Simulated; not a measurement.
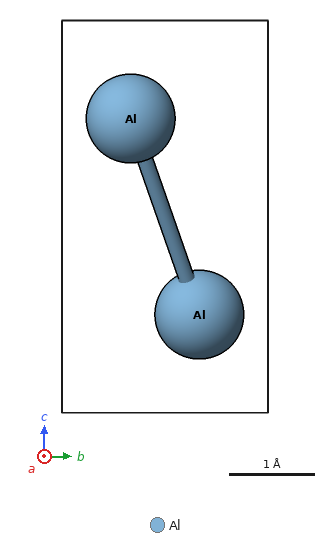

Figure 1. The input geometry (ball-and-stick view of the cell of the calculation, along the a axis).

## Run report: Al, geometry relaxation (part 1 of 2)

System: Al (P6₃/mmc, 2 atoms in the cell).
Method: DFT LDA, scalar-relativistic, plane waves, PAW, no spin polarisation.

The structure derives from a Materials Project entry. It belongs to a series of runs on one base structure; here: relaxed at 7 GPa.

**Input file**
```yaml
crystal:
  lattice:
    - [2.8166620376, 0.0, 0.0]
    - [-1.4083310188, 2.4393008784, 0.0]
    - [0.0, 0.0, 4.6444755909]
  atoms:
    - { symbol: Al, position: [0.6666666667, 0.3333333333, 0.75] }
    - { symbol: Al, position: [0.3333333333, 0.6666666667, 0.25] }
basis:
  ecutwfc: 420
kpoints:
  mp_grid: { grid: [18, 18, 10] }
hamiltonian:
  xc: lda
scf:
  occupations: { method: fermi_dirac, width: 0.15 }
output:
  forces: true
  stress: true
  eigenvalues: true
  write_density: true
  write_potential: true
  elf: true
  volumetric_format: npy
relax:
  adjacent_minimum: "off"
  f_tol: 0.001
  max_steps: 60
  cell: { stress_tol: 0.02, p_target: 7.0 }
```

Launched with:
```bash
dft run input.yaml --threads 1 --pin off --max-ram 3072MiB --backend cpu --events-out ev --progress --plain --runs-dir out
```

**The program's output**
```
Engine: dft, x86_64-unknown-linux-gnu
Pseudopotentials: kind: paw
Pseudopotential: Al, paw, valence charge 3, recommended cutoff 420 eV (normal), Al.paw
Functional definition: SPW92
  exchange = slater_x
  correlation = pw_c
Crystal: 2 atoms, lattice volume = 31.911 Å³
Basis set: ecut = 420 eV, 627 PW (Γ)
Bands: 7, of which v1, the nominal top of the filled ones, is band 3 counted from 1 (2 counted from 0)
Symmetry: 24 space group operations
Space group: P63/mmc (ITA 194), of the structure as read, at distance tolerance 3.2e-5 Å
k-points: 222 of 3240
Non-local potential: Al, projectors of the file, l = 0: 2, l = 1: 2, l = 2: 1
PAW form: soft (Blöchl's): semilocal exchange-correlation on the pseudo side does not see the compensation charge
PAW frozen core: Al, regenerated for the run's functional, and the local potential with it (the file was generated under x = pbe(κ = 0.804, μ = 0.2195149727645171), c = pbe(β = 0.06672455060314922))
PAW one-centre angular grid: Al, 110 points (default); XC on 64 Gauss nodes
Initial density: superposition of atomic densities (neutral atoms: chi_scale 0, normalization atom), corrected by the library's trained network
Initial wavefunctions: pseudopotential atomic-orbital guess
Functional: x = slater, c = lda
SCF iter   1: F=—  HF=-1025.719098 eV  |F-HF|=—  |Δ(HF+E_count)|=         —  Δρ=4.13e-3  dr2=5.85e-3  ethr=1.77e-3  ⟨swp⟩=5.3  Hψ=12705  notcnv=0
preconditioner: auto → none  [metal: Δε(μ)=0.011 eV  Ē_g=9.117 eV  σ=0.150 eV  W_gap=0.02  n_scr=2 (ndim 8)  ℏωp=16.1 eV  f_vac=0.000  D(μ)=0.88/eV (n_scr^D=2)  sad-step TF]
SCF iter   2: F=—  HF=-1025.717691 eV  |F-HF|=—  |Δ(HF+E_count)|=   1.41e-3  Δρ=2.55e-3  dr2=2.33e-3  ethr=9.76e-5  ⟨swp⟩=1.0  Hψ=3336  notcnv=0
SCF iter   3: F=—  HF=-1025.716751 eV  |F-HF|=—  |Δ(HF+E_count)|=   9.40e-4  Δρ=1.13e-4  dr2=2.96e-6  ethr=3.89e-5  ⟨swp⟩=2.0  Hψ=2195  notcnv=0
SCF iter   4: F=—  HF=-1025.716748 eV  |F-HF|=—  |Δ(HF+E_count)|=   3.28e-6  Δρ=6.53e-6  dr2=1.26e-8  ethr=4.93e-8  ⟨swp⟩=1.9  Hψ=2100  notcnv=0
iter 5 did not close the SCF: its close was put off for the readings that it lacked (scf_convergence_deferred on its scf_iter line)
SCF iter   5: F=-1025.716748 eV  HF=-1025.716748 eV  |F-HF|=1.82e-12  |Δ(HF+E_count)|=   5.20e-9  Δρ=2.47e-7  dr2=1.02e-11  ethr=2.10e-10  ⟨swp⟩=2.1  Hψ=2280  notcnv=0
SCF iter   6: F=-1025.716748 eV  HF=-1025.716748 eV  |F-HF|=0.00e0  |Δ(HF+E_count)|=  1.59e-12  Δρ=1.77e-8  dr2=5.45e-14  ethr=1.00e-12  ⟨swp⟩=3.5  Hψ=5768  notcnv=0
the search or the solves at the SCF's close seem to have found levels that the self-consistency loop had missed (the run counts 1). By its estimate they hold under 1e-12 electrons; where the run keeps them, the occupations were computed again with them
SCF 1 converged in 6 iterations: F = -1025.716748 eV  dr2 = 5.45e-14
  greatest PAW one-centre occupation: 0.464 electrons in one spin orbital (limit 2), on the Al atom at site 1 (counted from 0), in its partial waves of l = 0
relax step   1: F+E_penalty+E_count = -1025.71674752 eV  Δ(F+E_penalty+E_count) = +0.000e0 eV  max|allowed force component| = 2.082e-17 eV/Å  Δτ_max = 0.0000 Å  P = +0.003 GPa  Ω = 31.911 Å³  (6 SCF iters, accepted)
Crystal: 2 atoms, lattice volume = 29.040 Å³
Basis set: ecut = 420 eV, 573 PW (Γ)
Initial density: handed on by an earlier stage of this run
Initial wavefunctions: those handed on with the density
iter 1 solved again at ethr=3.92e-5 eV; its pass at ethr=3.10e-3 eV (dr2=2.35e-3 eV) is discarded
SCF iter   1: F=—  HF=-1025.644244 eV  |F-HF|=—  |Δ(HF+E_count)|=         —  Δρ=2.89e-3  dr2=2.37e-3  ethr=3.92e-5  ⟨swp⟩=1.0  Hψ=15091  notcnv=0
preconditioner: auto → none  [metal: Δε(μ)=0.030 eV  Ē_g=9.695 eV  σ=0.150 eV  W_gap=0.05  n_scr=2 (ndim 8)  ℏωp=16.9 eV  f_vac=0.000  D(μ)=0.83/eV (n_scr^D=2)]
SCF iter   2: F=—  HF=-1025.641736 eV  |F-HF|=—  |Δ(HF+E_count)|=   2.51e-3  Δρ=1.38e-3  dr2=5.36e-4  ethr=3.92e-5  ⟨swp⟩=1.0  Hψ=1557  notcnv=0
SCF iter   3: F=—  HF=-1025.640959 eV  |F-HF|=—  |Δ(HF+E_count)|=   7.77e-4  Δρ=2.21e-5  dr2=8.42e-8  ethr=8.94e-6  ⟨swp⟩=1.0  Hψ=1560  notcnv=0
SCF iter   4: F=—  HF=-1025.640959 eV  |F-HF|=—  |Δ(HF+E_count)|=   2.92e-7  Δρ=2.19e-6  dr2=5.98e-10  ethr=1.40e-9  ⟨swp⟩=8.3  Hψ=10761  notcnv=0
SCF iter   5: F=-1025.640959 eV  HF=-1025.640959 eV  |F-HF|=3.18e-12  |Δ(HF+E_count)|=  4.33e-10  Δρ=2.25e-7  dr2=1.17e-11  ethr=9.97e-12  ⟨swp⟩=3.4  Hψ=5957  notcnv=0
the search or the solves at the SCF's close seem to have found levels that the self-consistency loop had missed (the run counts 1). By its estimate they hold under 1e-12 electrons; where the run keeps them, the occupations were computed again with them
SCF 2 converged in 5 iterations: F = -1025.640959 eV  dr2 = 1.17e-11
  greatest PAW one-centre occupation: 0.466 electrons in one spin orbital (limit 2), on the Al atom at site 1 (counted from 0), in its partial waves of l = 0
relax step   2: F+E_penalty+E_count = -1025.64095903 eV  Δ(F+E_penalty+E_count) = +7.579e-2 eV  max|allowed force component| = 9.324e-18 eV/Å  Δτ_max = 0.0000 Å  P = +9.363 GPa  Ω = 29.040 Å³  energy of the carried Pulay correction = +1.343e-3 eV  (5 SCF iters, dr2 threshold 2.00e-7 eV, accepted)
Crystal: 2 atoms, lattice volume = 29.714 Å³
iter 1 solved again at ethr=2.34e-6 eV; its pass at ethr=3.10e-3 eV (dr2=1.40e-4 eV) is discarded
SCF iter   1: F=—  HF=-1025.674629 eV  |F-HF|=—  |Δ(HF+E_count)|=         —  Δρ=7.50e-4  dr2=1.65e-4  ethr=2.34e-6  ⟨swp⟩=2.1  Hψ=14563  notcnv=0
preconditioner: auto → none  [metal: Δε(μ)=0.031 eV  Ē_g=9.551 eV  σ=0.150 eV  W_gap=0.05  n_scr=2 (ndim 8)  ℏωp=16.7 eV  f_vac=0.000  D(μ)=0.84/eV (n_scr^D=2)]
SCF iter   2: F=—  HF=-1025.674462 eV  |F-HF|=—  |Δ(HF+E_count)|=   1.67e-4  Δρ=3.57e-4  dr2=3.71e-5  ethr=2.34e-6  ⟨swp⟩=1.0  Hψ=1554  notcnv=0
SCF iter   3: F=-1025.674410 eV  HF=-1025.674410 eV  |F-HF|=2.52e-11  |Δ(HF+E_count)|=   5.22e-5  Δρ=4.42e-6  dr2=3.10e-9  ethr=3.33e-9  ⟨swp⟩=7.6  Hψ=11746  notcnv=0
SCF 3 converged in 3 iterations: F = -1025.674410 eV  dr2 = 3.10e-9
  greatest PAW one-centre occupation: 0.465 electrons in one spin orbital (limit 2), on the Al atom at site 1 (counted from 0), in its partial waves of l = 0
relax step   3: F+E_penalty+E_count = -1025.67440984 eV  Δ(F+E_penalty+E_count) = -3.345e-2 eV  max|allowed force component| = 4.987e-18 eV/Å  Δτ_max = 0.0000 Å  P = +6.740 GPa  Ω = 29.714 Å³  energy of the carried Pulay correction = +1.016e-3 eV  (3 SCF iters, dr2 threshold 2.00e-7 eV, accepted)
Crystal: 2 atoms, lattice volume = 29.646 Å³
iter 1 solved again at ethr=2.77e-8 eV; its pass at ethr=3.10e-3 eV (dr2=1.66e-6 eV) is discarded
SCF iter   1: F=—  HF=-1025.671515 eV  |F-HF|=—  |Δ(HF+E_count)|=         —  Δρ=7.86e-5  dr2=1.90e-6  ethr=2.77e-8  ⟨swp⟩=2.1  Hψ=14042  notcnv=0
preconditioner: auto → none  [metal: Δε(μ)=0.028 eV  Ē_g=9.564 eV  σ=0.150 eV  W_gap=0.05  n_scr=2 (ndim 8)  ℏωp=16.7 eV  f_vac=0.000  D(μ)=0.84/eV (n_scr^D=2)]
SCF iter   2: F=—  HF=-1025.671513 eV  |F-HF|=—  |Δ(HF+E_count)|=   1.62e-6  Δρ=3.63e-5  dr2=3.99e-7  ethr=2.77e-8  ⟨swp⟩=1.0  Hψ=1554  notcnv=0
SCF iter   3: F=-1025.671513 eV  HF=-1025.671513 eV  |F-HF|=1.68e-10  |Δ(HF+E_count)|=   4.94e-7  Δρ=6.77e-7  dr2=1.04e-10  ethr=3.33e-9  ⟨swp⟩=6.7  Hψ=6838  notcnv=0
SCF 4 converged in 3 iterations: F = -1025.671513 eV  dr2 = 1.04e-10
relax step   4: F+E_penalty+E_count = -1025.67151277 eV  Δ(F+E_penalty+E_count) = +2.897e-3 eV  max|allowed force component| = 2.226e-17 eV/Å  Δτ_max = 0.0000 Å  P = +6.992 GPa  Ω = 29.646 Å³  energy of the carried Pulay correction = +1.049e-3 eV  (3 SCF iters, dr2 threshold 2.00e-7 eV, accepted)
Crystal: 2 atoms, lattice volume = 29.643 Å³
iter 1 solved again at ethr=1.76e-9 eV; its pass at ethr=3.10e-3 eV (dr2=1.05e-7 eV) is discarded
SCF iter   1: F=—  HF=-1025.671381 eV  |F-HF|=—  |Δ(HF+E_count)|=         —  Δρ=1.73e-5  dr2=1.04e-7  ethr=1.76e-9  ⟨swp⟩=2.0  Hψ=13648  notcnv=0
preconditioner: auto → none  [metal: Δε(μ)=0.029 eV  Ē_g=9.565 eV  σ=0.150 eV  W_gap=0.05  n_scr=2 (ndim 8)  ℏωp=16.7 eV  f_vac=0.000  D(μ)=0.84/eV (n_scr^D=2)]
SCF iter   2: F=—  HF=-1025.671381 eV  |F-HF|=—  |Δ(HF+E_count)|=   3.36e-8  Δρ=6.64e-6  dr2=1.52e-8  ethr=1.74e-9  ⟨swp⟩=1.0  Hψ=1554  notcnv=0
SCF iter   3: F=-1025.671381 eV  HF=-1025.671381 eV  |F-HF|=1.48e-11  |Δ(HF+E_count)|=   6.08e-9  Δρ=2.73e-7  dr2=1.48e-11  ethr=5.80e-11  ⟨swp⟩=6.1  Hψ=5975  notcnv=0
SCF 5 converged in 3 iterations: F = -1025.671381 eV  dr2 = 1.48e-11
relax step   5: F+E_penalty+E_count = -1025.67138134 eV  Δ(F+E_penalty+E_count) = +1.314e-4 eV  max|allowed force component| = 4.626e-18 eV/Å  Δτ_max = 0.0000 Å  P = +7.003 GPa  Ω = 29.643 Å³  energy of the carried Pulay correction = +1.050e-3 eV  (3 SCF iters, dr2 threshold 3.48e-9 eV, accepted)
Initial wavefunctions: pseudopotential atomic-orbital guess (no wavefunctions were taken with the density)
iter 1 solved again at ethr=1.72e-9 eV; its pass at ethr=3.10e-3 eV (dr2=1.03e-7 eV) is discarded
SCF iter   1: F=—  HF=-1025.670750 eV  |F-HF|=—  |Δ(HF+E_count)|=         —  Δρ=4.82e-5  dr2=6.08e-8  ethr=1.72e-9  ⟨swp⟩=3.3  Hψ=17991  notcnv=0
SCF iter   2: F=—  HF=-1025.670750 eV  |F-HF|=—  |Δ(HF+E_count)|=   2.70e-7  Δρ=2.42e-5  dr2=1.51e-8  ethr=1.01e-9  ⟨swp⟩=1.0  Hψ=1562  notcnv=0
SCF iter   3: F=—  HF=-1025.670751 eV  |F-HF|=—  |Δ(HF+E_count)|=   9.28e-8  Δρ=4.96e-7  dr2=2.16e-11  ethr=2.52e-10  ⟨swp⟩=2.0  Hψ=2245  notcnv=0
SCF iter   4: F=-1025.670751 eV  HF=-1025.670751 eV  |F-HF|=2.27e-13  |Δ(HF+E_count)|=  2.48e-11  Δρ=5.98e-9  dr2=4.29e-15  ethr=1.00e-12  ⟨swp⟩=4.5  Hψ=5345  notcnv=0
SCF 6 converged in 4 iterations: F = -1025.670751 eV  dr2 = 4.29e-15
relax step   6: F+E_penalty+E_count = -1025.67075050 eV  Δ(F+E_penalty+E_count) = +6.308e-4 eV  max|allowed force component| = 4.843e-18 eV/Å  Δτ_max = 0.0000 Å  P = +6.947 GPa  Ω = 29.643 Å³  stress off target by 6.63e-2 GPa  SCF on the basis re-selected at this cell (its energy is not comparable with the rows above)  (4 SCF iters)
basis re-selected at this cell: Δ(F+E_penalty+E_count) = +6.308e-4 eV, ΔP = -0.056 GPa vs the last step (what re-selecting the basis moved, of the pressure what is left beyond the Pulay correction that the steps carried, after the strain that the cell walked since its last selection, with what the two solves' SCF thresholds leave and, on support functions, any second-order correction that the steps lacked; it is no measure of the basis error at this ecutwfc). This SCF's stress stands 6.63e-2 GPa from its target on what of the cell is left free (relax.cell.stress_tol is 2.00e-2 GPa) and its largest allowed force component is 4.84e-18 eV/Å (relax.f_tol is 1.00e-3 eV/Å): not within both, so this SCF does not close the relaxation
Crystal: 2 atoms, lattice volume = 29.629 Å³
iter 1 solved again at ethr=3.68e-9 eV; its pass at ethr=3.10e-3 eV (dr2=2.21e-7 eV) is discarded
SCF iter   1: F=—  HF=-1025.670136 eV  |F-HF|=—  |Δ(HF+E_count)|=         —  Δρ=2.61e-5  dr2=2.29e-7  ethr=3.68e-9  ⟨swp⟩=2.5  Hψ=13994  notcnv=0
preconditioner: auto → none  [metal: Δε(μ)=0.029 eV  Ē_g=9.568 eV  σ=0.150 eV  W_gap=0.05  n_scr=2 (ndim 8)  ℏωp=16.7 eV  f_vac=0.000  D(μ)=0.84/eV (n_scr^D=2)]
SCF iter   2: F=—  HF=-1025.670136 eV  |F-HF|=—  |Δ(HF+E_count)|=   1.17e-7  Δρ=1.07e-5  dr2=3.77e-8  ethr=3.68e-9  ⟨swp⟩=1.0  Hψ=1554  notcnv=0
SCF iter   3: F=-1025.670136 eV  HF=-1025.670136 eV  |F-HF|=1.16e-10  |Δ(HF+E_count)|=   2.93e-8  Δρ=5.30e-7  dr2=7.29e-11  ethr=1.83e-10  ⟨swp⟩=6.0  Hψ=6116  notcnv=0
SCF 7 converged in 3 iterations: F = -1025.670136 eV  dr2 = 7.29e-11
relax step   7: F+E_penalty+E_count = -1025.67013588 eV  Δ(F+E_penalty+E_count) = +6.146e-4 eV  max|allowed force component| = 1.388e-17 eV/Å  Δτ_max = 0.0000 Å  P = +7.000 GPa  Ω = 29.629 Å³  energy of the carried Pulay correction = +6.636e-6 eV  (3 SCF iters, dr2 threshold 1.10e-8 eV, accepted)
iter 1 solved again at ethr=9.14e-10 eV; its pass at ethr=3.10e-3 eV (dr2=5.48e-8 eV) is discarded
SCF iter   1: F=—  HF=-1025.670129 eV  |F-HF|=—  |Δ(HF+E_count)|=         —  Δρ=7.87e-7  dr2=8.81e-11  ethr=9.14e-10  ⟨swp⟩=3.4  Hψ=18088  notcnv=0
SCF iter   2: F=—  HF=-1025.670129 eV  |F-HF|=—  |Δ(HF+E_count)|=   5.27e-9  Δρ=3.88e-7  dr2=1.97e-11  ethr=1.47e-12  ⟨swp⟩=2.0  Hψ=2003  notcnv=0
SCF iter   3: F=-1025.670129 eV  HF=-1025.670129 eV  |F-HF|=4.55e-13  |Δ(HF+E_count)|=  7.28e-12  Δρ=1.01e-8  dr2=1.95e-14  ethr=1.00e-12  ⟨swp⟩=3.6  Hψ=6192  notcnv=0
SCF 8 converged in 3 iterations: F = -1025.670129 eV  dr2 = 1.95e-14
relax step   8: F+E_penalty+E_count = -1025.67012861 eV  Δ(F+E_penalty+E_count) = +7.264e-6 eV  max|allowed force component| = 1.388e-17 eV/Å  Δτ_max = 0.0000 Å  P = +7.000 GPa  Ω = 29.629 Å³  stress off target by 1.23e-3 GPa  SCF on the basis re-selected at this cell (its energy is not comparable with the rows above)  (3 SCF iters)
```

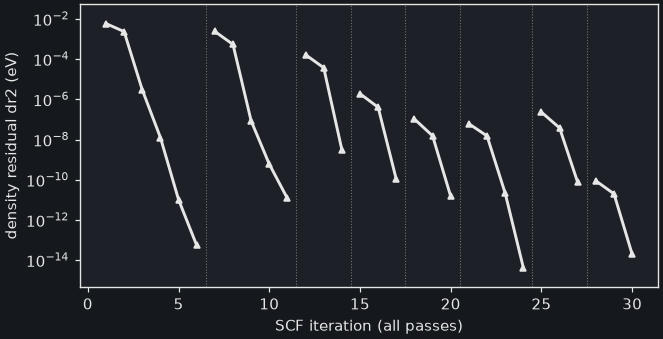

Figure 2. Convergence of the self-consistent field: density residual dr2 against the SCF iteration. The dotted lines part the SCF passes of the relaxation: geometry steps, rejected trials and re-solves on a re-selected basis. The 8 passes take 3 to 6 iterations each, 30 in all.

The LDA cell relaxation behind this (2 atoms in its input) needed 12 s (wall time) on one thread of Intel Xeon 6975P-C (Granite Rapids), with a peak memory of 0.42 GiB. The host was shared, and the program was a development build.
